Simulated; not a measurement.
# SiO (triplet): inputs that go wrong

1 input is run for SiO (triplet) as typed; the log has to tell whether the result can be used and what must change.

Computed with an electronic-structure code, Gaussian basis. Level: the settings change from run to run.

## 1. The system

The geometry is a PBE0/def2-TZVP stationary point (not a proven minimum) of the parent state, kept for this charge and spin.

2 atoms, charge 0, spin multiplicity 3.

Atoms are counted from 1 here; the program's logs count them from 0.

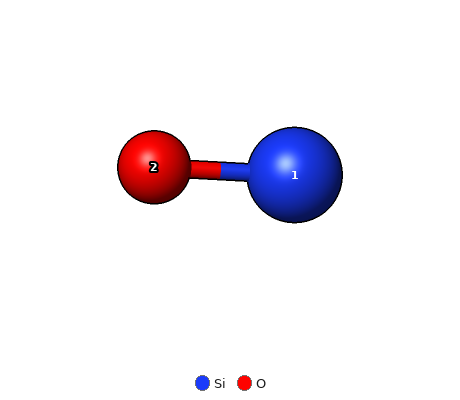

The geometry (silicon blue, oxygen red); atoms are numbered from 1 in the order of the file.

## 2. Attempt 1

The input, in.yaml:

```yaml
crystal:
  periodic: [false, false, false]
  atoms:
    - {symbol: Si, position_ang: [0.000000, 0.000000, 0.000000]}
    - {symbol: O, position_ang: [0.000000, 0.000000, 1.508831]}
basis:
  gaussian: {orbitals: cc-pVDZ}
magnetization: {spin_polarized: false, initial_magnetization: 2}
correlation: {method: sc_nevpt2, electrons: valence, active_space: {window: {electrons: 2, orbitals: 200}}}
```

On the command line:

```sh
> dft run in.yaml --threads 1 --pin off --events-out ev --progress --plain --max-ram 2176MiB
```

What it wrote:

```text
Functional definition: HF
  name "HF"
  cite "Fock, Z. Phys. 61, 126 (1930) doi:10.1007/BF01340294"
  parent pbe
  exchange = exact_x
  correlation = 0
314 factors; integrals over basis functions are off by at most 4.4e-4 eV
mean field evaluation 1: about -9891.5987 eV, gradient 3.7e1 eV
mean field evaluation 2: about -9891.6342 eV, gradient 3.7e1 eV
mean field evaluation 4: about -9895.1909 eV, gradient 4.3e0 eV
mean field evaluation 8: about -9895.2961 eV, gradient 1.0e0 eV
mean field evaluation 16: about -9895.3494 eV, gradient 2.4e-2 eV
mean field evaluation 32: about -9895.7916 eV, gradient 2.3e-5 eV
mean field evaluation 64: about -9892.5400 eV, gradient 2.9e1 eV
mean field evaluation 96: about -9888.8723 eV, gradient 4.5e-6 eV
mean field evaluation 128: about -9889.4676 eV, gradient 3.9e0 eV
mean field evaluation 160: about -9895.7915 eV, gradient 5.2e-2 eV
mean field evaluation 192: about -9895.3618 eV, gradient 1.2e1 eV
mean field evaluation 224: about -9894.9179 eV, gradient 3.4e0 eV
mean field evaluation 256: about -9888.8723 eV, gradient 4.5e-6 eV
mean field -9895.79162245 eV, -363.6636345165 hartree, gradient 8.2e-7 eV, S^2 2.000000; 16 other end points of the search recorded, 0 dependent functions left out
reference -9895.79162245 eV, -363.6636345165 hartree; 12, 10 occupied and 20, 22 virtual orbitals, 314 factors
Error: 2 electrons in 200 orbitals form no window around the highest filled level of the reference
```

Run time: 0.81 s. Hardware: 1 thread of Intel Xeon Platinum 8488C, shared host.

Diagnosis: The run stopped with an error. The active window can't be built from these electrons and orbitals. Fix: choose counts that fit the spin, the electrons and the basis.

## 3. Summary

| attempt | level | ended | cause | time |
| --- | --- | --- | --- | --- |
| 1 | NEVPT2(2,200)/cc-pVDZ | stopped by an error | the active window can't be built from these electrons and orbitals | 0.81 s |

1 stopped by an error.
